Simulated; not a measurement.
# HfS2 (P-3m1): ε0 across the axis, mean against strain, fitted and tested on a withheld row

System: HfS2 (P-3m1), 2 S and 1 Hf in the cell. From the study “HfS2 (P-3m1): modes against biaxial strain in the (0001) plane, that of a and b”.

Method: DFT PBE+D3(BJ), scalar-relativistic, plane waves, PAW; PAW set soft_1. Settings shared by all rows: cutoff 420 eV. Spin-orbit coupling is left out, which can matter for the heavy elements here. Only the zone centre was solved, so an instability at another wavevector cannot show here.

Stress is positive in compression; energies are extrapolated to zero smearing, and E0 is that at rest; the axis is the normal of the plane; the edges not held and the atoms are relaxed in each cell.

Computed values, one withheld:

```
strain (%)  ε0 across the axis, mean
        -4                    49.305
        -3                    46.029
        -2                    43.896
        -1                    42.650
         0                         ?
         1                    42.291
         2                    42.968
         3                    44.206
         4                    46.049
```

What ε0 across the axis, mean should the row at strain = 0 % hold? Fit a suitable law to the other rows.

**Law.** No simple law fixes how ε0 follows the strain; it is smooth while the state stays the same, so a cubic is fitted. In symbols, ε0 = c0 + c1 x + c2 x² + c3 x³, x in %.

**Fit.** Least squares on 8 rows gives c0 = 42.0661, c1 = -0.17103, c2 = 0.34776 and c3 = -0.014754.

```
strain (%)  computed      fit  computed − fit
        -4    49.305  49.2586          0.0464
        -3    46.029  46.1074         -0.0784
        -2    43.896  43.9172         -0.0212
        -1    42.650  42.5996          0.0504
         1    42.291  42.2281          0.0629
         2    42.968  42.9970         -0.0290
         3    44.206  44.2845         -0.0785
         4    46.049  46.0019          0.0471
```

At zero strain ε0 changes by -0.407 % for each percent of strain.

**Prediction.** At strain = 0 % the law predicts 42.0661. The computed value is 42.174, 0.1079 above the prediction (0.3 % of it). The row lies between fitted rows, so this is an interpolation. The miss is 2 times the rms residual of the fit, 0.0553.

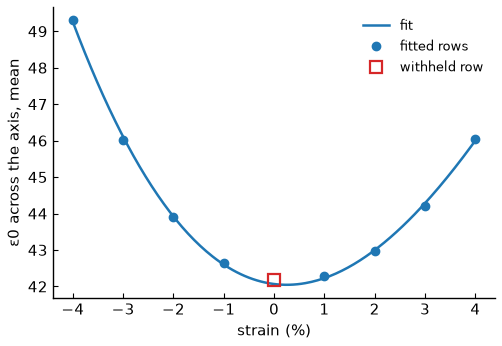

The rows, the fitted law and the withheld row.

Measured cost of this study's runs, whether or not they are used above (PBE+D3(BJ), HfS2, 3 atoms, cutoff 420 eV), all on 4 threads of Arm Neoverse V2, shared host:

| run | k-mesh | runs | wall time |
| --- | --- | --- | --- |
| cell relaxation | 9×9×6 | 1 | 12 s |
| cell relaxation | 12×12×8 | 9 | 10 to 14 s each |
| DFPT phonons | 12×12×8 | 9 | 2 to 2.7 min each |

[Logs are printed without paths, hosts, clocks, repeated set-up lines and the standing remarks that a program may print on its own settings, such as how far it seeks lower states.]

[Hosts, paths, dates, database ids (printed as entryN), source tags and the programs' standing remarks are cut or masked in the printed files.]
